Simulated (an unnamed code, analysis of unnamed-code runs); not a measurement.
# The complex N_C-V_Si in SiC (F-43m) at charge 0

Aim: the structure, spin and electronic states of N_C-V_Si in SiC (F-43m) with charge 0. The model is a cell of 64 host atoms with 1 site emptied and 1 N put on a site of the host.

Main program and level: unnamed code; plane-wave PAW DFT, r2SCAN; relaxation and single points of a defect supercell.

## Step 1: The starting structure

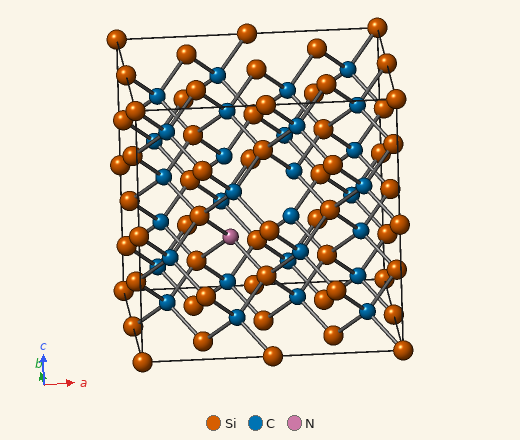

The cell as given, slightly off an axis (silicon orange, carbon blue, nitrogen pink). Bonds to atoms that aren't drawn are left out. Some periodic images of atoms are drawn too.

The cell holds 63 atoms: 31 Si, 31 C and 1 N. Cell: a = 8.713 Å, b = 8.713 Å, c = 8.713 Å, α = 90.0°, β = 90.0°, γ = 90.0°. It derives from SiC (space group F-43m). Nearest the centre at fractional (0.500, 0.500, 0.500): C31 at 1.89 Å, C53 at 1.89 Å, C46 at 1.89 Å, N8 at 1.89 Å, Si59 at 3.08 Å, Si50 at 3.08 Å, Si28 at 3.08 Å, Si57 at 3.08 Å.

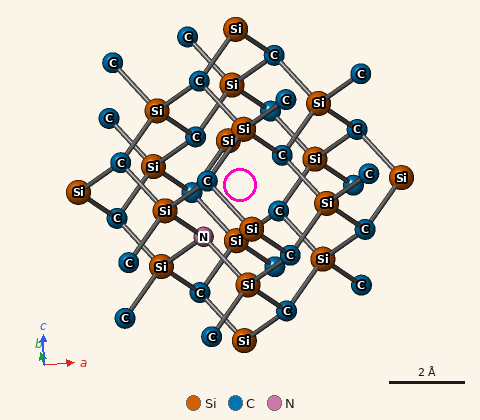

The atoms within 5 Å of the centre. A ring marks the centre wherever it is empty.

Screening for the image-charge correction: ε∞ = 7.01, ε0 = 10.34, computed on the host (DFPT, PBEsol, on the LDA cell), and a cell off the functional's own equilibrium shifts the ionic part.

The cell's shortest repeat is 8.7 Å.

Spin is on, and the cell's moment is fixed at 1 μB.

## Step 2: Relaxation, r2SCAN

Each atom starts 0.05 Å or so off its site in a random direction: a symmetric start keeps its symmetry, and would miss off-centre moves and Jahn–Teller distortions. Forces are taken at the zone centre alone. The electron count is odd, so at least one spin is unpaired; this run locks the moment at 1 μB.

q0_M1.relax_smeared/input.yaml

```yaml
crystal:
  lattice:
    - [8.71312299, 0.0, 0.0]
    - [0.0, 0.0, -8.71312299]
    - [0.0, 8.71312299, 0.0]
  atoms:
    - { symbol: Si, position: [0.0, 0.0, 0.0] }
    - { symbol: Si, position: [0.0, 0.25, 0.25] }
    - { symbol: Si, position: [0.25, 0.0, 0.25] }
    - { symbol: Si, position: [0.25, 0.25, 0.0] }
    - { symbol: C, position: [0.125, 0.125, 0.375] }
    - { symbol: C, position: [0.125, 0.375, 0.125] }
    - { symbol: C, position: [0.375, 0.125, 0.125] }
    - { symbol: "N", position: [0.375, 0.375, 0.375] }
    - { symbol: Si, position: [0.0, 0.0, 0.5] }
    - { symbol: Si, position: [0.0, 0.25, 0.75] }
    - { symbol: Si, position: [0.25, 0.0, 0.75] }
    - { symbol: Si, position: [0.25, 0.25, 0.5] }
    - { symbol: C, position: [0.125, 0.125, 0.875] }
    - { symbol: C, position: [0.125, 0.375, 0.625] }
    - { symbol: C, position: [0.375, 0.125, 0.625] }
    - { symbol: C, position: [0.375, 0.375, 0.875] }
    - { symbol: Si, position: [0.0, 0.5, 0.0] }
    - { symbol: Si, position: [0.0, 0.75, 0.25] }
    - { symbol: Si, position: [0.25, 0.5, 0.25] }
    - { symbol: Si, position: [0.25, 0.75, 0.0] }
    - { symbol: C, position: [0.125, 0.625, 0.375] }
    - { symbol: C, position: [0.125, 0.875, 0.125] }
    - { symbol: C, position: [0.375, 0.625, 0.125] }
    - { symbol: C, position: [0.375, 0.875, 0.375] }
    - { symbol: Si, position: [0.0, 0.5, 0.5] }
    - { symbol: Si, position: [0.0, 0.75, 0.75] }
    - { symbol: Si, position: [0.25, 0.5, 0.75] }
    - { symbol: Si, position: [0.25, 0.75, 0.5] }
    - { symbol: C, position: [0.125, 0.625, 0.875] }
    - { symbol: C, position: [0.125, 0.875, 0.625] }
    - { symbol: C, position: [0.375, 0.625, 0.625] }
    - { symbol: C, position: [0.375, 0.875, 0.875] }
    - { symbol: Si, position: [0.5, 0.0, 0.0] }
    - { symbol: Si, position: [0.5, 0.25, 0.25] }
    - { symbol: Si, position: [0.75, 0.0, 0.25] }
    - { symbol: Si, position: [0.75, 0.25, 0.0] }
    - { symbol: C, position: [0.625, 0.125, 0.375] }
    - { symbol: C, position: [0.625, 0.375, 0.125] }
    - { symbol: C, position: [0.875, 0.125, 0.125] }
    - { symbol: C, position: [0.875, 0.375, 0.375] }
    - { symbol: Si, position: [0.5, 0.0, 0.5] }
    - { symbol: Si, position: [0.5, 0.25, 0.75] }
    - { symbol: Si, position: [0.75, 0.0, 0.75] }
    - { symbol: Si, position: [0.75, 0.25, 0.5] }
    - { symbol: C, position: [0.625, 0.125, 0.875] }
    - { symbol: C, position: [0.625, 0.375, 0.625] }
    - { symbol: C, position: [0.875, 0.125, 0.625] }
    - { symbol: C, position: [0.875, 0.375, 0.875] }
    - { symbol: Si, position: [0.5, 0.5, 0.0] }
    - { symbol: Si, position: [0.5, 0.75, 0.25] }
    - { symbol: Si, position: [0.75, 0.5, 0.25] }
    - { symbol: Si, position: [0.75, 0.75, 0.0] }
    - { symbol: C, position: [0.625, 0.625, 0.375] }
    - { symbol: C, position: [0.625, 0.875, 0.125] }
    - { symbol: C, position: [0.875, 0.625, 0.125] }
    - { symbol: C, position: [0.875, 0.875, 0.375] }
    - { symbol: Si, position: [0.5, 0.75, 0.75] }
    - { symbol: Si, position: [0.75, 0.5, 0.75] }
    - { symbol: Si, position: [0.75, 0.75, 0.5] }
    - { symbol: C, position: [0.625, 0.625, 0.875] }
    - { symbol: C, position: [0.625, 0.875, 0.625] }
    - { symbol: C, position: [0.875, 0.625, 0.625] }
    - { symbol: C, position: [0.875, 0.875, 0.875] }
  host:
    repeats: [2, 2, 2]
    atoms:
      - { symbol: Si, position: [0.0, 0.0, 0.0] }
      - { symbol: Si, position: [0.0, 0.5, 0.5] }
      # ... 6 more atoms of the perfect host
basis:
  ecutwfc: 500
  xc_grid: 2
hamiltonian:
  xc: r2scan
kpoints:
  mp_grid: { grid: [1, 1, 1] }
magnetization:
  spin_polarized: true
  initial_magnetization: 1
  spin_locking: { lock_magnetization: hard }
scf:
  occupations: { method: fermi_dirac, width: 0.01 }
  max_iter: 60
output:
  forces: true
  charged_corrections:
    epsilon: 7.01
    static_epsilon: 10.34
    defect_position: [0.5, 0.5, 0.5]
relax:
  f_tol: 0.01
  max_steps: 80
  random_displacement: { amplitude: 0.05, seed: 9487 }
checkpoint:
  write: "../q0_M1.relax_smeared.run"
  compress: false
  write_wavefunctions: true
  write_every: 100000
```

Started as:

```console
$ dft run input.yaml --threads 4 --pin off --max-ram 8478MiB --backend cpu --events-out ev --progress --plain --runs-dir out
```

Numbers of over 12 decimals in the logs are rounded to 6 here.

What it wrote:

```text
[... repeated set-up lines and file paths are left out, and long positions are rounded to six places ...]
Warning: This run holds its total moment fixed (magnetization.spin_locking.lock_magnetization: hard) and mixes its density by anderson or broyden (scf.mixing.algorithm, typed or taken by auto). [...]
Engine: dft, aarch64-unknown-linux-gnu
Pseudopotentials: kind: paw
Pseudopotential: Si, paw, valence charge 4, recommended cutoff 500 eV (meta_gga), Si.paw
Pseudopotential: C, paw, valence charge 4, recommended cutoff 500 eV (meta_gga), C.paw
Pseudopotential: N, paw, valence charge 5, recommended cutoff 500 eV (meta_gga), N.paw
Functional definition: r2SCAN
  parameter k0 = 0.174
  parameter k1 = 0.065
  parameter a1 = 4.9479
  exchange = r2scan_x(k0 = k0, k1 = k1, a1 = a1)
  correlation = r2scan_c
Crystal: 63 atoms, lattice volume = 661.487 Å³
Basis set: ecut = 500 eV, 16831 PW (Γ), exchange–correlation on 128×128×128 points (8 copies of the dense FFT grid, shifted against one another)
Bands: 190, of which v1, the nominal top of the filled ones, is band 127 counted from 1 (126 counted from 0)
Symmetry: 1 space group operations
k-points: 1
Non-local potential: Si, projectors of the file, l = 0: 2, l = 1: 2, l = 2: 2
Non-local potential: C, projectors of the file, l = 0: 2, l = 1: 2, l = 2: 1
Non-local potential: N, projectors of the file, l = 0: 2, l = 1: 2, l = 2: 1
PAW form: soft (Blöchl's): semilocal exchange-correlation on the pseudo side does not see the compensation charge
PAW frozen core: Si, regenerated for the run's functional (the file was generated under x = pbe(κ = 0.804, μ = 0.219515), c = pbe(β = 0.066725))
PAW frozen core: C, regenerated for the run's functional (the file was generated under x = pbe(κ = 0.804, μ = 0.219515), c = pbe(β = 0.066725))
PAW frozen core: N, regenerated for the run's functional (the file was generated under x = pbe(κ = 0.804, μ = 0.219515), c = pbe(β = 0.066725))
PAW one-centre angular grid: Si, 302 points (default); XC on 160 Gauss nodes
PAW one-centre angular grid: C, 302 points (default); XC on 239 of its mesh's 2573 points in the sphere
PAW one-centre angular grid: N, 302 points (default); XC on 160 Gauss nodes
Initial density: superposition of atomic densities (chi_scale 0.1, normalization cell, long waves kept (reshape's long-wave potential 0.29 eV rms))
Starting moments: Σ|m| = 1 μB on 63 of 63 sites
Initial wavefunctions: pseudopotential atomic-orbital guess
Functional: x = r2scan, c = r2scan; τ floored in thin density (d = 2e-4 eV/Å³)
SCF iter   1: F=—  HF=-28049.472682 eV  |F-HF|=—  |Δ(HF+E_count)|=         —  Δρ=7.55e-2 (↑7.55e-2 ↓7.50e-2)  dr2=2.01e2  dr2_τ=4.82e0  dr2_m=1.91e-1  M=1.000 μB ∫|m|=1.015 μB  β_m=1.20  ethr=3.10e-3  ⟨swp⟩=6.0  Hψ=1742  notcnv=0  defer=60
preconditioner: auto → Resta (q_TF=auto, 2.324 Å⁻¹)  ε∞=3.9  [insulator: Δε(μ)=0.095 eV  Ē_g=13.470 eV  σ=0.010 eV  W_gap=0.98  n_scr=146 (ndim 8)  ℏωp=23.0 eV  f_vac=0.000  D(μ)=1.70/eV (n_scr^D=0)  ε∞_Penn≈3.9]
spin=Collinear: Resta preconditioning applied to the charge; magnetization (m = ρ↑ − ρ↓) channel mixes plain (no charge-response kernel on spin).
SCF iter   2: F=—  HF=-28016.652274 eV  |F-HF|=—  |Δ(HF+E_count)|=    3.28e1  Δρ=4.41e-2 (↑4.41e-2 ↓4.40e-2)  dr2=6.11e1  dr2_τ=7.13e-1  dr2_m=1.16e-2  M=1.000 μB ∫|m|=1.205 μB  β_m=1.20  ethr=3.10e-3  ⟨swp⟩=3.0  Hψ=718  notcnv=0  defer=114  κ⁻¹=1.0e0(r=1)
SCF iter   3: F=—  HF=-28006.162959 eV  |F-HF|=—  |Δ(HF+E_count)|=    1.05e1  Δρ=2.31e-2 (↑2.31e-2 ↓2.30e-2)  dr2=1.43e1  dr2_τ=1.62e-1  dr2_m=1.58e-2  M=1.000 μB ∫|m|=1.511 μB  β_m=1.20  ethr=3.10e-3  ⟨swp⟩=3.0  Hψ=707  notcnv=0  defer=114  κ⁻¹=2.0e-1(r=2)
SCF iter   4: F=—  HF=-28005.514659 eV  |F-HF|=—  |Δ(HF+E_count)|=   6.48e-1  Δρ=1.22e-2 (↑1.22e-2 ↓1.21e-2)  dr2=2.38e0  dr2_τ=1.90e-2  dr2_m=5.93e-2  M=1.000 μB ∫|m|=2.382 μB  β_m=1.20  ethr=3.10e-3  ⟨swp⟩=2.0  Hψ=532  notcnv=0  defer=114  κ⁻¹=8.4e-3(r=3)
SCF iter   5: F=—  HF=-28005.906430 eV  |F-HF|=—  |Δ(HF+E_count)|=   3.92e-1  Δρ=6.74e-3 (↑6.72e-3 ↓6.74e-3)  dr2=7.23e-1  dr2_τ=4.59e-3  dr2_m=2.42e-3  M=1.000 μB ∫|m|=2.865 μB  β_m=1.20  ethr=9.40e-4  ⟨swp⟩=3.0  Hψ=666  notcnv=0  defer=114  κ⁻¹=3.7e-3(r=4)
SCF iter   6: F=—  HF=-28006.002904 eV  |F-HF|=—  |Δ(HF+E_count)|=   9.65e-2  Δρ=2.69e-3 (↑2.67e-3 ↓2.69e-3)  dr2=1.16e-1  dr2_τ=1.89e-3  dr2_m=1.56e-2  M=1.000 μB ∫|m|=3.022 μB  β_m=1.20  ethr=2.86e-4  ⟨swp⟩=3.5  Hψ=507  notcnv=0  defer=114  κ⁻¹=5.2e-4(r=5)
SCF iter   7: F=—  HF=-28006.055872 eV  |F-HF|=—  |Δ(HF+E_count)|=   5.30e-2  Δρ=7.25e-4 (↑7.25e-4 ↓7.22e-4)  dr2=9.73e-3  dr2_τ=1.16e-4  dr2_m=4.47e-4  M=1.000 μB ∫|m|=2.876 μB  β_m=1.20  ethr=4.57e-5  ⟨swp⟩=4.0  Hψ=634  notcnv=0  defer=114  κ⁻¹=1.3e-4(r=6)
SCF iter   8: F=—  HF=-28006.058390 eV  |F-HF|=—  |Δ(HF+E_count)|=   2.52e-3  Δρ=4.69e-4 (↑4.58e-4 ↓4.69e-4)  dr2=3.40e-3  dr2_τ=2.90e-5  dr2_m=3.04e-5  M=1.000 μB ∫|m|=2.880 μB  β_m=1.20  ethr=3.85e-6  ⟨swp⟩=2.5  Hψ=573  notcnv=0  defer=118  κ⁻¹=1.4e-5(r=7)
SCF iter   9: F=—  HF=-28006.059011 eV  |F-HF|=—  |Δ(HF+E_count)|=   6.21e-4  Δρ=2.43e-4 (↑2.37e-4 ↓2.43e-4)  dr2=9.06e-4  dr2_τ=8.96e-6  dr2_m=1.88e-5  M=1.000 μB ∫|m|=2.881 μB  β_m=1.20  ethr=1.34e-6  ⟨swp⟩=2.0  Hψ=522  notcnv=0  defer=118  κ⁻¹=2.6e-6(r=8)
SCF iter  10: F=—  HF=-28006.060033 eV  |F-HF|=—  |Δ(HF+E_count)|=   1.02e-3  Δρ=8.63e-5 (↑8.63e-5 ↓8.48e-5)  dr2=1.45e-4  dr2_τ=9.57e-7  dr2_m=9.24e-7  M=1.000 μB ∫|m|=2.884 μB  β_m=1.20  ethr=3.58e-7  ⟨swp⟩=2.0  Hψ=513  notcnv=0  defer=118  κ⁻¹=2.2e-6(r=8)
SCF iter  11: F=—  HF=-28006.060083 eV  |F-HF|=—  |Δ(HF+E_count)|=   4.98e-5  Δρ=3.04e-5 (↑2.73e-5 ↓3.04e-5)  dr2=1.74e-5  dr2_τ=1.69e-7  dr2_m=4.16e-7  M=1.000 μB ∫|m|=2.883 μB  β_m=1.20  ethr=5.72e-8  ⟨swp⟩=2.0  Hψ=513  notcnv=0  defer=118  κ⁻¹=1.7e-6(r=8)
SCF iter  12: F=—  HF=-28006.060085 eV  |F-HF|=—  |Δ(HF+E_count)|=   2.71e-6  Δρ=1.30e-5 (↑1.30e-5 ↓1.21e-5)  dr2=2.91e-6  dr2_τ=2.08e-8  dr2_m=7.03e-8  M=1.000 μB ∫|m|=2.882 μB  β_m=1.20  ethr=6.89e-9  ⟨swp⟩=2.0  Hψ=498  notcnv=0  defer=118  κ⁻¹=1.2e-6(r=8)
SCF iter  13: F=-28006.060084 eV  HF=-28006.060085 eV  |F-HF|=9.57e-8  |Δ(HF+E_count)|=   6.61e-7  Δρ=6.75e-6 (↑6.58e-6 ↓6.75e-6)  dr2=8.33e-7  dr2_τ=6.47e-9  dr2_m=1.34e-8  M=1.000 μB ∫|m|=2.882 μB  ethr=9.88e-10  ⟨swp⟩=3.5  Hψ=895  notcnv=0
SCF 1 converged in 13 iterations: F = -28006.060084 eV  dr2 = 8.33e-7
  greatest PAW one-centre occupation: 0.794 electrons in one spin orbital (limit 2), on the N atom at site 7 (counted from 0), in its partial waves of l = 0
relax step   1: F+E_penalty+E_count = -28006.06008447 eV  Δ(F+E_penalty+E_count) = +0.000e0 eV  max|allowed force component| = 2.060e0 eV/Å  Δτ_max = 0.0000 Å  (13 SCF iters, dr2 threshold 2.50e-6 eV, accepted)
[... the SCF cycles and remarks between the steps are left out from here to the last step ...]
relax step   2: F+E_penalty+E_count = -28008.35005662 eV  Δ(F+E_penalty+E_count) = -2.290e0 eV  max|allowed force component| = 1.259e0 eV/Å  Δτ_max = 0.1951 Å  (8 SCF iters, dr2 threshold 1.00e-4 eV, accepted)
relax step   3: F+E_penalty+E_count = -28009.06180375 eV  Δ(F+E_penalty+E_count) = -7.117e-1 eV  max|allowed force component| = 7.859e-2 eV/Å  Δτ_max = 0.0999 Å  (7 SCF iters, dr2 threshold 9.91e-5 eV, accepted)
relax step   4: F+E_penalty+E_count = -28009.06288185 eV  Δ(F+E_penalty+E_count) = -1.078e-3 eV  max|allowed force component| = 6.367e-2 eV/Å  Δτ_max = 0.0146 Å  (8 SCF iters, dr2 threshold 3.86e-7 eV, accepted)
relax step   5: F+E_penalty+E_count = -28009.06473946 eV  Δ(F+E_penalty+E_count) = -1.858e-3 eV  max|allowed force component| = 4.046e-3 eV/Å  Δτ_max = 0.0067 Å  (7 SCF iters, dr2 threshold 2.53e-7 eV, accepted)
iter 1 solved again at ethr=2.76e-11 eV; its pass at ethr=3.10e-3 eV (dr2=6.97e-8 eV) is discarded
SCF iter   1: F=—  HF=-28009.064739 eV  |F-HF|=—  |Δ(HF+E_count)|=         —  Δρ=1.87e-6 (↑1.87e-6 ↓1.77e-6)  dr2=6.96e-8  dr2_τ=4.72e-10  dr2_m=6.14e-10  M=1.000 μB ∫|m|=2.921 μB  β_m=1.20  ethr=2.76e-11  ⟨swp⟩=1.0  Hψ=1058  notcnv=0  defer=118
SCF iter   2: F=-28009.064739 eV  HF=-28009.064739 eV  |F-HF|=1.15e-8  |Δ(HF+E_count)|=   1.14e-8  Δρ=1.33e-6 (↑1.33e-6 ↓1.33e-6)  dr2=3.74e-8  dr2_τ=2.23e-10  dr2_m=2.71e-11  M=1.000 μB ∫|m|=2.921 μB  ethr=2.75e-11  ⟨swp⟩=2.5  Hψ=658  notcnv=0
SCF 6 converged in 2 iterations: F = -28009.064739 eV  dr2 = 3.74e-8
relax step   6: F+E_penalty+E_count = -28009.06473947 eV  Δ(F+E_penalty+E_count) = -1.077e-8 eV  max|allowed force component| = 4.026e-3 eV/Å  Δτ_max = 0.0000 Å  (2 SCF iters, accepted)
NSCF: frozen V_eff on 1 k-points
the band table was solved once a step of the walk had ended and its energy, with any forces and stress, was formed, with the checks that follow a solve (2080 applications of the Hamiltonian). They found nothing against the state; [...]
iter 1 solved again at ethr=1.48e-11 eV; its pass at ethr=3.10e-3 eV (dr2=3.75e-8 eV) is discarded
SCF iter   1: F=—  HF=-28009.064739 eV  |F-HF|=—  |Δ(HF+E_count)|=         —  Δρ=1.33e-6 (↑1.33e-6 ↓1.33e-6)  dr2=3.72e-8  dr2_τ=2.23e-10  dr2_m=2.69e-11  M=1.000 μB ∫|m|=2.921 μB  β_m=1.20  ethr=1.48e-11  ⟨swp⟩=1.0  Hψ=1058  notcnv=0
SCF iter   2: F=-28009.064739 eV  HF=-28009.064739 eV  |F-HF|=8.74e-9  |Δ(HF+E_count)|=   7.04e-9  Δρ=1.01e-6 (↑1.00e-6 ↓1.01e-6)  dr2=2.14e-8  dr2_τ=1.24e-10  dr2_m=4.42e-12  M=1.000 μB ∫|m|=2.921 μB  ethr=1.47e-11  ⟨swp⟩=2.0  Hψ=641  notcnv=0
SCF 7 converged in 2 iterations: F = -28009.064739 eV  dr2 = 2.14e-8
NSCF: frozen V_eff on 1 k-points
the band table was solved once a step of the walk had ended and its energy, with any forces and stress, was formed, with the checks that follow a solve (1450 applications of the Hamiltonian). They found nothing against the state; [...]
SCF converged after 2 iterations
Stability not checked: this state was not tested for a lower state beside it, because the mixer in use, unlike msr1, does not test its closes by its own steps (another_mixer; see scf.mixing.algorithm and scf.lower_state_search)
Magnetization: 1.0000 μB (127.0000 up, 126.0000 down)
Absolute magnetization: 2.9267 μB (∫|ρ↑−ρ↓|, with the PAW one-centre terms)
Spin contamination: 0.7549 ħ² per cell (⟨S²⟩ above its minimum at these occupations)
Per-site moments (μB) at R_I (Å): [(-7.524194546785064e-6, 0.776421), (-2.2745289869789863e-5, 0.776889), (-2.2745912105391862e-5, 0.776846), [... 60 left out ...]
Free energy (F): -28009.064739 eV
Harris-Foulkes:  -28009.064739 eV  (|F-HF|=8.74e-9)
Internal energy: -28009.064739 eV  (E = F + TS)
E sigma→0 (E₀):  -28009.064739 eV
Fermi energy:    9.866707 (↑ 9.985320, ↓ 9.808890) eV
--- Per-component energies (eV) ---
  E_band       = 728.116411
  E_kinetic    = 4358.534937
  E_local      = -3688.104812  (includes V_loc(G=0)·N_el)
  E_nonlocal   = 1603.946714
  E_hartree    = 1169.860296
  E_xc         = -3199.139977
  E_vxc        = -3758.041728  (∫ρ·V_xc dr)
  E_paw        = -19359.496626  (= ΣΔE_a)
  E_vpaw       = -305.251030  (= ΣTr[D̂ρ^β])
  E_aug_tail   = 0.000274  (compensation charges beyond the density's cutoff)
  E_vtau       = 177.311151  (kinetic-family band-sum trace: ∫τ·v_τ [+ j·A + Jᵃ·Aᵃ] dr)
  E_ewald      = -8891.498572
  E_core_change = -3.166973  (= ΣΔE_core)
  E_smearing   = -0.000000  (= −TS)
  E_closure    = 0.000000  (closes the sum)
  Σ components = -28009.064739   (vs F -28009.064739, Δ=0.00e0)
--- Forces (eV/Å), atoms counted from 1 ---
  atom   1  Si     0.00034272     0.00099492    -0.00124786
  atom   2  Si     0.00267853     0.00133426     0.00058964
  [... 5 atoms left out ...]
  atom   8  N      0.00053431    -0.00089434    -0.00123287
  [... 3 atoms left out ...]
  atom  12  Si    -0.00041674     0.00023737     0.00031190
  [... 6 atoms left out ...]
  atom  19  Si    -0.00008913     0.00029286     0.00066194
  [... 7 atoms left out ...]
  atom  27  Si     0.00095210     0.00054740     0.00031706
  atom  28  Si     0.00109376     0.00203347    -0.00105347
  [... 2 atoms left out ...]
  atom  31  C     -0.00260837    -0.00000883    -0.00020461
  [... 12 atoms left out ...]
  atom  44  Si    -0.00062183     0.00103215    -0.00315677
  [... 1 atom left out ...]
  atom  46  C      0.00005253     0.00144394     0.00151245
  [... 3 atoms left out ...]
  atom  50  Si     0.00170350     0.00226915    -0.00068520
  [... 2 atoms left out ...]
  atom  53  C      0.00026586    -0.00212950    -0.00017217
  [... 10 atoms left out ...]
  max |Σ_I F_I| component: 2.79e-3 eV/Å
--- Band table (eV) ---
  k-point 0 ↑: bands = ["-7.7143", "-6.8197", "-5.5043", "-5.4933", [... 182 left out ...] "18.5588", "18.5712", "18.6232", "18.6328"]
  k-point 0 ↓: bands = ["-7.6910", "-6.7978", "-5.4887", "-5.4827", [... 182 left out ...] "18.5713", "18.5951", "18.6364", "18.6436"]
--- Relaxed structure (6 steps of the walk, 6 accepted, 0 SCFs on fresh bases) ---
  F+E_penalty+E_count = -28009.06473947 eV   max|allowed force component| = 4.026e-3 eV/Å
  atoms:
    - { symbol: Si, position: [-0.000254, -0.000728, 3.1291350915116347e-6] }
    - { symbol: Si, position: [-0.000274, 0.248729, 0.249424] }
    [... 5 atoms left out ...]
    - { symbol: N, position: [0.359038, 0.358565, 0.359512] }
    [... 3 atoms left out ...]
    - { symbol: Si, position: [0.251131, 0.250655, 0.495019] }
    [... 6 atoms left out ...]
    - { symbol: Si, position: [0.251235, 0.494345, 0.251655] }
    [... 7 atoms left out ...]
    - { symbol: Si, position: [0.250371, 0.497735, 0.749535] }
    - { symbol: Si, position: [0.249673, 0.749814, 0.498720] }
    [... 2 atoms left out ...]
    - { symbol: C, position: [0.361496, 0.639849, 0.639532] }
    [... 12 atoms left out ...]
    - { symbol: Si, position: [0.750296, 0.249195, 0.498727] }
    [... 1 atom left out ...]
    - { symbol: C, position: [0.640304, 0.361013, 0.639525] }
    [... 3 atoms left out ...]
    - { symbol: Si, position: [0.497612, 0.749170, 0.250747] }
    [... 2 atoms left out ...]
    - { symbol: C, position: [0.639350, 0.638891, 0.362864] }
    [... 10 atoms left out ...]
```

Elapsed: 88 s, on 4 threads of Arm Neoverse V1, shared host; peak memory 1.4 GiB.

(Continued in part 2 of 2.)

[Logs are printed without paths, hosts, clocks, repeated set-up lines and the standing remarks that a program may print on its own settings, such as how far it seeks lower states.]

[Hosts, paths, dates, database ids (printed as entryN), source tags and the programs' standing remarks are cut or masked in the printed files.]

[A defect's name tells the site on which it was built; relaxed atoms can leave that site.]

[For some hosts the program warned that the k-mesh of the response run may be too coarse for force constants and the static dielectric constant; such warnings are not shown here.]
